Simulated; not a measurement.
**Magnetic state of CoTe2 (Mattagamite) from several starts**

Aim: find out whether CoTe2 (Mattagamite) carries moments, and which collinear order costs least.

Main program and level: unnamed code; PBEsol with U = 3.5 eV on Co d; plane-wave spin-polarised DFT, collinear, default PAW files, self-consistent single point.

The database entry behind the starting cell is an old determination (1938), so it need not match the best structure at ambient conditions.

**1. The starting structure**

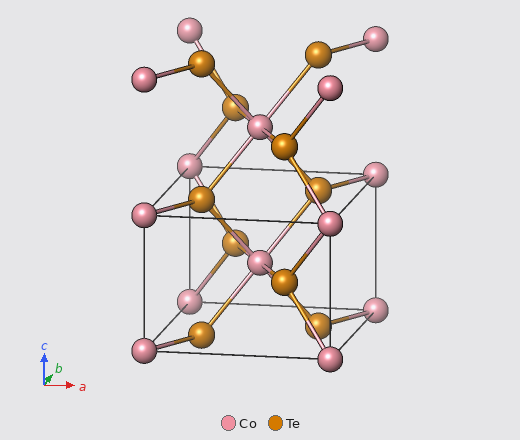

The starting structure, seen slightly off an axis (cobalt pink, tellurium orange). 1×1×2 cells are drawn. Some periodic images of atoms are drawn too.

**2. Start 1: ferro ++**

The first start has every moment pointing the same way.

The input, input.yaml:

```yaml
crystal:
  lattice:
    - [5.301, 0.0, 0.0]
    - [0.0, 6.298, 0.0]
    - [0.0, 0.0, 3.882]
  atoms:
    - { symbol: Co, position: [0.0, 0.0, 0.0], spin: 3.0 }
    - { symbol: Co, position: [0.5, 0.5, 0.5], spin: 3.0 }
    - { symbol: Te, position: [0.22, 0.36, 0.0] }
    - { symbol: Te, position: [0.28, 0.86, 0.5] }
    - { symbol: Te, position: [0.78, 0.64, 0.0] }
    - { symbol: Te, position: [0.72, 0.14, 0.5] }
magnetization:
  spin_polarized: true
kpoints:
  mp_grid: { grid: [4, 4, 6] }
hamiltonian:
  xc: pbesol
  hubbard: { sites: [{ species: Co, l: d, u_eff: 3.5 }] }
scf:
  occupations: { method: fermi_dirac, width: 0.1 }
checkpoint:
  write: ground.run
  compress: false
  write_wavefunctions: false
  write_every: 100000
```

Launch:

```
$ dft run input.yaml --threads 8 --pin off --max-ram 15360MiB --backend cpu --events-out ev --progress --plain --runs-dir out
```

Numbers of over 12 decimals in the logs are rounded to 6 here.

What it wrote:

```text
Co: projections on atomic orbitals take those of the free atom [Ne] 3s2 3p6 3d7 4s2, of charge +0.00 (hamiltonian.pseudopotentials.projection_atoms); the dataset's partial waves leave at most 1.4e-6 of an orbital's norm unspanned inside its sphere
Te: projections on atomic orbitals take those of the free atom [Kr] 4d10 5s2 5p4, of charge +0.00 (hamiltonian.pseudopotentials.projection_atoms); the dataset's partial waves leave at most 7.8e-6 of an orbital's norm unspanned inside its sphere
Engine: dft, x86_64-unknown-linux-gnu
Pseudopotentials: kind: paw
Pseudopotential: Co, paw, valence charge 17, recommended cutoff 420 eV (normal), Co.paw
Pseudopotential: Te, paw, valence charge 16, recommended cutoff 420 eV (normal), Te.paw
Functional definition: PBEsol
  exchange = pbesol_x
  correlation = pbesol_c
Crystal: 6 atoms, lattice volume = 129.603 Å³
Basis set: ecut = 420 eV, 2557 PW (Γ)
Bands: 63, of which v1, the nominal top of the filled ones, is band 49 counted from 1 (48 counted from 0)
Symmetry: 8 space group operations
Space group: Pnnm (ITA 58), of the structure as read, at distance tolerance 5.1e-5 Å
Magnetic group: BNS 58.393 (UNI 491), of the structure as read, at distance tolerance 5.1e-5 Å
k-points: 36 of 96
Non-local potential: Co, projectors of the file, l = 0: 3, l = 1: 2, l = 2: 3, l = 3: 1
Non-local potential: Te, projectors of the file, l = 0: 2, l = 1: 2, l = 2: 2, l = 3: 2
PAW form: soft (Blöchl's): semilocal exchange-correlation on the pseudo side does not see the compensation charge
PAW frozen core: Co, regenerated for the run's functional, and the local potential with it (the file was generated under x = pbe(κ = 0.804, μ = 0.219515), c = pbe(β = 0.066725))
PAW frozen core: Te, regenerated for the run's functional, and the local potential with it (the file was generated under x = pbe(κ = 0.804, μ = 0.219515), c = pbe(β = 0.066725))
PAW one-centre angular grid: Co, 590 points (default); XC on 64 Gauss nodes
PAW one-centre angular grid: Te, 590 points (default); XC on 64 Gauss nodes
Initial density: superposition of atomic densities (chi_scale 0.1, normalization cell)
Starting moments: Σ|m| = 6 μB on 2 of 6 sites
Initial wavefunctions: pseudopotential atomic-orbital guess
Functional: x = pbesol(κ = 0.804, μ = 0.123457), c = pbesol(β = 0.046)
SCF iter   1: F=—  HF=-37790.111115 eV  |F-HF|=—  |Δ(HF+E_count)|=         —  Δρ=1.82e-1 (↑2.80e-2 ↓1.82e-1)  dr2=3.98e1  dr2_m=1.20e1  M=1.702 μB ∫|m|=2.245 μB  β_m=0.30  ethr=3.10e-3  ⟨swp⟩=7.2  Hψ=17993  notcnv=0  defer=46
preconditioner: auto → Kerker (q_TF=auto, 2.604 Å⁻¹)  [metal: Δε(μ)=0.029 eV  Ē_g=10.191 eV  σ=0.100 eV  W_gap=0.07  n_scr=42 (ndim 8)  ℏωp=21.1 eV  f_vac=0.000  D(μ)=2.66/eV (n_scr^D=14)]
spin=Collinear: Kerker preconditioning applied to the charge; magnetization (m = ρ↑ − ρ↓) channel mixes plain (no charge-response kernel on spin).
SCF iter   2: F=—  HF=-37788.770303 eV  |F-HF|=—  |Δ(HF+E_count)|=    1.34e0  Δρ=6.97e-2 (↑6.97e-2 ↓2.85e-2)  dr2=3.40e0  dr2_m=1.64e0  M=2.492 μB ∫|m|=3.662 μB  β_m=0.30  ethr=3.10e-3  ⟨swp⟩=3.1  Hψ=10183  notcnv=0  defer=261
SCF iter   3: F=—  HF=-37788.813400 eV  |F-HF|=—  |Δ(HF+E_count)|=   4.31e-2  Δρ=5.26e-2 (↑3.52e-2 ↓5.26e-2)  dr2=3.49e0  dr2_m=2.01e0  M=2.079 μB ∫|m|=3.064 μB  β_m=0.30  ethr=3.10e-3  ⟨swp⟩=2.1  Hψ=6977  notcnv=0  defer=244
SCF iter   4: F=—  HF=-37789.312751 eV  |F-HF|=—  |Δ(HF+E_count)|=   4.99e-1  Δρ=4.74e-2 (↑4.74e-2 ↓4.57e-2)  dr2=1.11e1  dr2_m=5.40e-2  M=2.845 μB ∫|m|=4.171 μB  β_m=1.00  ethr=3.10e-3  ⟨swp⟩=3.4  Hψ=7447  notcnv=0  defer=232
SCF iter   5: F=—  HF=-37788.675459 eV  |F-HF|=—  |Δ(HF+E_count)|=   6.37e-1  Δρ=2.26e-2 (↑2.07e-2 ↓2.26e-2)  dr2=7.15e-2  dr2_m=5.46e-1  M=2.064 μB ∫|m|=3.480 μB  β_m=0.30  ethr=3.10e-3  ⟨swp⟩=2.9  Hψ=6462  notcnv=0  defer=239
SCF iter   6: F=—  HF=-37788.875832 eV  |F-HF|=—  |Δ(HF+E_count)|=   2.00e-1  Δρ=1.67e-2 (↑1.67e-2 ↓1.62e-2)  dr2=1.42e-2  dr2_m=3.17e-1  M=2.046 μB ∫|m|=3.441 μB  β_m=0.30  ethr=7.29e-5  ⟨swp⟩=2.0  Hψ=9040  notcnv=0  defer=242
SCF iter   7: F=—  HF=-37789.000591 eV  |F-HF|=—  |Δ(HF+E_count)|=   1.25e-1  Δρ=1.91e-2 (↑9.81e-3 ↓1.91e-2)  dr2=8.44e-2  dr2_m=2.48e-1  M=2.034 μB ∫|m|=3.299 μB  β_m=0.30  ethr=1.44e-5  ⟨swp⟩=2.0  Hψ=7872  notcnv=0  defer=242
SCF iter   8: F=—  HF=-37789.099716 eV  |F-HF|=—  |Δ(HF+E_count)|=   9.91e-2  Δρ=1.62e-2 (↑7.48e-3 ↓1.62e-2)  dr2=8.48e-2  dr2_m=1.67e-1  M=2.028 μB ∫|m|=3.232 μB  β_m=0.30  ethr=1.44e-5  ⟨swp⟩=2.0  Hψ=8448  notcnv=0  defer=240
SCF iter   9: F=—  HF=-37789.153131 eV  |F-HF|=—  |Δ(HF+E_count)|=   5.34e-2  Δρ=1.26e-2 (↑6.25e-3 ↓1.26e-2)  dr2=4.59e-2  dr2_m=1.05e-1  M=2.024 μB ∫|m|=3.195 μB  β_m=0.30  ethr=1.44e-5  ⟨swp⟩=1.8  Hψ=4850  notcnv=0  defer=240
Mixer restart at iter 9: flushing history
spin-set hold released at iteration 9 (site moments contracting): the magnetisation degrees of freedom join the quasi-Newton model from the next iteration; the mixer history was flushed
[...]
SCF 1 converged in 19 iterations: F = -37789.238012 eV  dr2 = 2.30e-8
  greatest PAW one-centre occupation: 1.003 electrons in one spin orbital (limit 2), on the Co atom at site 0 (counted from 0), in its partial waves of l = 1
Symmetry: 1 space group operations
k-points: 52 of 96 (time reversal used)
[...]
preconditioner: auto → Kerker (q_TF=auto, 2.604 Å⁻¹)  [metal: Δε(μ)=0.026 eV  Ē_g=10.194 eV  σ=0.100 eV  W_gap=0.06  n_scr=42 (ndim 8)  ℏωp=21.1 eV  f_vac=0.000  D(μ)=2.65/eV (n_scr^D=14)]
spin=Collinear: Kerker preconditioning applied to the charge; magnetization (m = ρ↑ − ρ↓) channel mixes plain (no charge-response kernel on spin).
[...]
SCF iter  18: F=—  HF=-37789.001157 eV  |F-HF|=—  |Δ(HF+E_count)|=    4.99e0  Δρ=1.27e-2 (↑5.12e-3 ↓1.27e-2)  dr2=2.76e-1  dr2_m=2.25e-2  M=-0.112 μB ∫|m|=2.687 μB  β_m=0.96  ethr=5.10e-5  ⟨swp⟩=3.8  Hψ=15720  notcnv=0  defer=364
SCF iter  19: F=—  HF=-37789.375494 eV  |F-HF|=—  |Δ(HF+E_count)|=   3.74e-1  Δρ=3.70e-2 (↑3.70e-2 ↓3.21e-2)  dr2=4.55e0  dr2_m=1.63e-2  M=-0.007 μB ∫|m|=2.857 μB  β_m=0.38  ethr=5.10e-5  ⟨swp⟩=3.5  Hψ=15597  notcnv=0  defer=308  recentre
SCF iter  20: F=—  HF=-37788.988455 eV  |F-HF|=—  |Δ(HF+E_count)|=   3.87e-1  Δρ=8.07e-3 (↑2.67e-3 ↓8.07e-3)  dr2=1.04e-1  dr2_m=1.08e-2  M=-0.100 μB ∫|m|=2.723 μB  β_m=0.50  ethr=5.10e-5  ⟨swp⟩=3.6  Hψ=14714  notcnv=0  defer=309
SCF iter  21: F=—  HF=-37788.990883 eV  |F-HF|=—  |Δ(HF+E_count)|=   2.43e-3  Δρ=5.40e-3 (↑5.40e-3 ↓4.94e-3)  dr2=9.64e-2  dr2_m=2.64e-3  M=-0.064 μB ∫|m|=2.753 μB  β_m=0.41  ethr=5.10e-5  ⟨swp⟩=2.0  Hψ=11406  notcnv=0  defer=295
SCF iter  22: F=—  HF=-37788.983673 eV  |F-HF|=—  |Δ(HF+E_count)|=   7.21e-3  Δρ=6.92e-4 (↑5.29e-4 ↓6.92e-4)  dr2=1.22e-4  dr2_m=4.23e-4  M=-0.062 μB ∫|m|=2.792 μB  β_m=0.70  ethr=5.10e-5  ⟨swp⟩=2.0  Hψ=7950  notcnv=0  defer=295
SCF iter  23: F=—  HF=-37788.984062 eV  |F-HF|=—  |Δ(HF+E_count)|=         —  Δρ=7.11e-4 (↑2.34e-4 ↓7.11e-4)  dr2=3.60e-4  dr2_m=2.48e-4  M=-0.054 μB ∫|m|=2.806 μB  ethr=1.25e-7  ⟨swp⟩=2.1  Hψ=11358  notcnv=0  defer=295
Mixer restart at iter 23: flushing history
SCF iter  24: F=—  HF=-37789.238012 eV  |F-HF|=—  |Δ(HF+E_count)|=         —  Δρ=1.32e-5 (↑5.46e-6 ↓1.32e-5)  dr2=3.54e-7  dr2_m=2.01e-8  M=2.014 μB ∫|m|=3.110 μB  β_m=0.70  ethr=2.46e-9  ⟨swp⟩=4.3  Hψ=18885  notcnv=0  defer=182
SCF iter  25: F=—  HF=-37789.238012 eV  |F-HF|=—  |Δ(HF+E_count)|=   2.52e-7  Δρ=3.04e-5 (↑3.04e-5 ↓2.80e-5)  dr2=3.42e-6  dr2_m=4.90e-9  M=2.014 μB ∫|m|=3.110 μB  β_m=0.45  ethr=3.61e-10  ⟨swp⟩=2.0  Hψ=12712  notcnv=0  defer=185  recentre
SCF iter  26: F=-37789.238012 eV  HF=-37789.238012 eV  |F-HF|=4.07e-9  |Δ(HF+E_count)|=   2.73e-7  Δρ=3.54e-6 (↑2.59e-6 ↓3.54e-6)  dr2=6.73e-9  dr2_m=9.82e-9  M=2.014 μB ∫|m|=3.110 μB  ethr=1.02e-10  ⟨swp⟩=1.2  Hψ=18296  notcnv=0
SCF 2 converged in 26 iterations: F = -37789.238012 eV  dr2 = 6.73e-9
  greatest PAW one-centre occupation: 1.003 electrons in one spin orbital (limit 2), on the Co atom at site 1 (counted from 0), in its partial waves of l = 1
an SCF from ferromagnetic starting moments (3.00, 3.00, 0.00, 0.00, 0.00, 0.00 Bohr magnetons, atom by atom) closed no lower than the state that the run had reached (-0.00 meV in free energy), which stands; the SCF set out from the atoms and, under a Hubbard term, can stand on another filling of the shells than the run's state, so that by this SCF it is not known whether that order lies lower
SCF converged after 19 iterations
Magnetization: 2.0138 μB (50.0069 up, 47.9931 down)
Absolute magnetization: 3.1180 μB (∫|ρ↑−ρ↓|, with the PAW one-centre terms)
Spin contamination: 0.4035 ħ² per cell (⟨S²⟩ above its minimum at these occupations)
Per-site moments (μB) at R_I (Å): [(1.243458, 1.051724), (1.243458, 1.051724), (-0.058492, 1.051724), (-0.058492, 1.051724), (-0.058492, 1.051724), (-0.058492, 1.051724)]
Free energy (F): -37789.238012 eV
Harris-Foulkes:  -37789.238012 eV  (|F-HF|=3.33e-9)
Internal energy: -37789.178127 eV  (E = F + TS)
E sigma→0 (E₀):  -37789.208069 eV
Entropy (-TS):   -0.059884 eV (-9.981 meV/atom)
Fermi energy:    13.197028 eV
--- Per-component energies (eV) ---
  E_band       = -1467.855018
  E_kinetic    = 1637.217443
  E_local      = -11642.724788  (includes V_loc(G=0)·N_el)
  E_nonlocal   = -300.132733
  E_hartree    = 6101.890801
  E_xc         = -810.369702
  E_vxc        = -827.676539  (∫ρ·V_xc dr)
  E_hubbard    = 3.374876  (on-site DFT+U / exact-exchange correction)
  E_vhub       = -21.282575  (the Hubbard potential's part of the band-sum identity)
  E_paw        = -21317.271724  (= ΣΔE_a)
  E_vpaw       = -2517.027141  (= ΣTr[D̂ρ^β])
  E_aug_tail   = -0.000651  (compensation charges beyond the density's cutoff)
  E_ewald      = -11463.037749
  E_core_change = 1.876099  (= ΣΔE_core)
  E_smearing   = -0.059884  (= −TS)
  E_closure    = -0.000000  (closes the sum)
  Σ components = -37789.238012   (vs F -37789.238012, Δ=0.00e0)
Occupation matrices written to <dir>
```

Run time: 79 s. Hardware: 8 threads of Intel Xeon at 2.70GHz, shared host; peak memory 1.4 GiB; 7.8 min of CPU time.

Reading the cycles: dr2 is the Hartree energy of the density residual (eV), the measure of convergence; HF is the Harris–Foulkes estimate of the energy, which meets the free energy F at convergence.

Site moment by atom:

```csv
atom,site moment (μB)
Co1,1.24
Co2,1.24
Te3,-0.06
Te4,-0.06
Te5,-0.06
Te6,-0.06
```

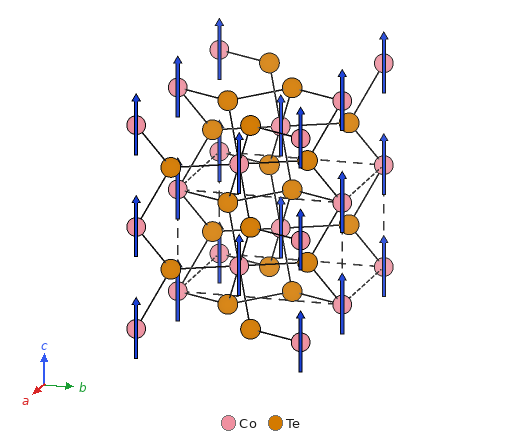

Site moment as arrows, the longest 1.24 μB. Up and down stand for the sign. Arrows give size and sign along the axis of quantisation, drawn up and down the page. 2×1×2 cells are drawn. Some periodic images of atoms are drawn too.

The run ends ferromagnetic, with moments up to 1.24 μB.

**3. Order 2, typed as antiferro +−**

Opposed moments come next; the k mesh has the same density, so that energies compare.

The shells start from the occupation matrices of the lowest run so far, in the hope that the orders share one orbital state.

The input, input.yaml:

```yaml
crystal:
  lattice:
    - [5.301, 0.0, 0.0]
    - [0.0, 6.298, 0.0]
    - [0.0, 0.0, 3.882]
  atoms:
    - { symbol: Co, position: [0.0, 0.0, 0.0], spin: 3.0 }
    - { symbol: Co, position: [0.5, 0.5, 0.5], spin: -3.0 }
    - { symbol: Te, position: [0.22, 0.36, 0.0] }
    - { symbol: Te, position: [0.28, 0.86, 0.5] }
    - { symbol: Te, position: [0.78, 0.64, 0.0] }
    - { symbol: Te, position: [0.72, 0.14, 0.5] }
magnetization:
  spin_polarized: true
kpoints:
  mp_grid: { grid: [4, 4, 6] }
hamiltonian:
  xc: pbesol
  hubbard:
    occupation_matrices:
      a0_more:
        matrix:
          - [0.933, 0.0, 0.0, -0.0271, 0.0382]
          - [0.0, 0.9032, 0.0288, 0.0, 0.0]
          - [0.0, 0.0288, 0.9356, 0.0, 0.0]
          - [-0.0271, 0.0, 0.0, 0.9341, 0.0256]
          - [0.0382, 0.0, 0.0, 0.0256, 0.9188]
      a0_less:
        matrix:
          - [0.8198, 0.0, 0.0, -0.1406, 0.2153]
          - [0.0, 0.4182, 0.2652, 0.0, 0.0]
          - [0.0, 0.2652, 0.7718, 0.0, 0.0]
          - [-0.1406, 0.0, 0.0, 0.7657, 0.2078]
          - [0.2153, 0.0, 0.0, 0.2078, 0.609]
      a1_more:
        matrix:
          - [0.933, 0.0, 0.0, -0.0271, -0.0382]
          - [0.0, 0.9032, -0.0288, 0.0, 0.0]
          - [0.0, -0.0288, 0.9356, 0.0, 0.0]
          - [-0.0271, 0.0, 0.0, 0.9341, -0.0256]
          - [-0.0382, 0.0, 0.0, -0.0256, 0.9188]
      a1_less:
        matrix:
          - [0.8198, 0.0, 0.0, -0.1406, -0.2153]
          - [0.0, 0.4182, -0.2652, 0.0, 0.0]
          - [0.0, -0.2652, 0.7718, 0.0, 0.0]
          - [-0.1406, 0.0, 0.0, 0.7657, -0.2078]
          - [-0.2153, 0.0, 0.0, -0.2078, 0.609]
    sites:
      - { site: 0, l: d, u_eff: 3.5, starting_ns: [{ spin: up, occupation_matrix: a0_more }, { spin: down, occupation_matrix: a0_less }] }
      - { site: 1, l: d, u_eff: 3.5, starting_ns: [{ spin: up, occupation_matrix: a1_less }, { spin: down, occupation_matrix: a1_more }] }
scf:
  occupations: { method: fermi_dirac, width: 0.1 }
  lower_state_search: "off"
checkpoint:
  write: ground.run
  compress: false
  write_wavefunctions: false
  write_every: 100000
```

What it wrote:

```text
[...]
Crystal: 6 atoms, lattice volume = 129.603 Å³
Basis set: ecut = 420 eV, 2557 PW (Γ)
Bands: 63, of which v1, the nominal top of the filled ones, is band 49 counted from 1 (48 counted from 0)
Symmetry: 4 space group operations
[...]
k-points: 40 of 96
[...]
Starting moments: Σ|m| = 6 μB on 2 of 6 sites
Starting magnetic order: altermagnet, d-wave, planar spin-momentum locking; spin-degenerate planes through Γ normal to [0 1 0], [1 0 0] of the run's lattice
[...]
SCF iter   1: F=—  HF=-37792.781863 eV  |F-HF|=—  |Δ(HF+E_count)|=         —  Δρ=1.39e-1 (↑1.39e-1 ↓1.39e-1)  dr2=4.35e1  dr2_m=1.37e1  M=0.000 μB ∫|m|=2.058 μB  β_m=0.30  ethr=3.10e-3  ⟨swp⟩=6.6  Hψ=19620  notcnv=0  defer=140
[...]
SCF iter  20: F=-37788.984543 eV  HF=-37788.984543 eV  |F-HF|=4.87e-9  |Δ(HF+E_count)|=   7.83e-9  Δρ=1.42e-6 (↑1.42e-6 ↓1.37e-6)  dr2=6.44e-9  dr2_m=2.66e-10  M=-0.000 μB ∫|m|=2.829 μB  ethr=1.02e-10  ⟨swp⟩=2.0  Hψ=9292  notcnv=0
SCF 1 converged in 20 iterations: F = -37788.984543 eV  dr2 = 6.44e-9
[...]
SCF converged after 20 iterations
Magnetization: -0.0000 μB (49.0000 up, 49.0000 down)
Absolute magnetization: 2.8395 μB (∫|ρ↑−ρ↓|, with the PAW one-centre terms)
[...]
Per-site moments (μB) at R_I (Å): [(1.171994, 1.051724), (-1.172000, 1.051724), (0.015731, 1.051724), (-0.015730, 1.051724), (0.015731, 1.051724), (-0.015730, 1.051724)]
Free energy (F): -37788.984543 eV
[...]
Internal energy: -37788.892535 eV  (E = F + TS)
E sigma→0 (E₀):  -37788.938539 eV
Entropy (-TS):   -0.092008 eV (-15.335 meV/atom)
Fermi energy:    13.234651 eV
[...]
--- Specified on-site occupations, and those of the state reported ---
  electrons in the specified blocks: 16.0184 specified, 16.0375 found
  site 0 (l=d) ↓: largest change of an orbital's occupation 0.0719; electrons 3.3845 specified, 3.4236 found; spectral distance 0.0679
  site 1 (l=d) ↑: largest change of an orbital's occupation 0.0719; electrons 3.3845 specified, 3.4236 found; spectral distance 0.0679
[...]
Occupation matrices written to <dir>
```

Wall time 17 s (8 threads); peak memory 1.1 GiB; 1.9 min of CPU time.

Site moment by atom:

```csv
atom,site moment (μB)
Co1,1.17
Co2,-1.17
Te3,0.02
Te4,-0.02
Te5,0.02
Te6,-0.02
```

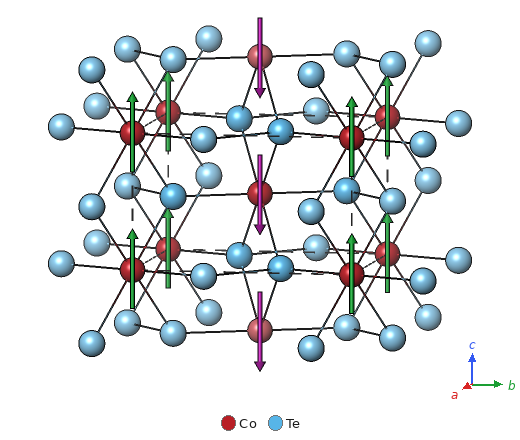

Site moment as arrows, the longest 1.17 μB. Up and down stand for the sign. Arrows give size and sign along the axis of quantisation, drawn up and down the page. The two directions have two colours. Some periodic images of atoms are drawn too.

The run ends antiferromagnetic, with moments up to 1.17 μB, 42.2 meV an atom above the first run in free energy.

(Continued in part 2 of 2.)

[Logs and program files are shortened in this print: banners, set-up blocks, solver, clock and traceback lines can be left out without a mark of their own.]

[Logs are printed without paths, hosts, clocks, repeated set-up lines and the standing remarks that a program may print on its own settings, such as how far it seeks lower states.]

[Hosts, paths, dates, database ids (printed as entryN), source tags and the programs' standing remarks are cut or masked in the printed files.]

[Where a cell is said to come from a database of computed structures, the database is the Materials Project.]
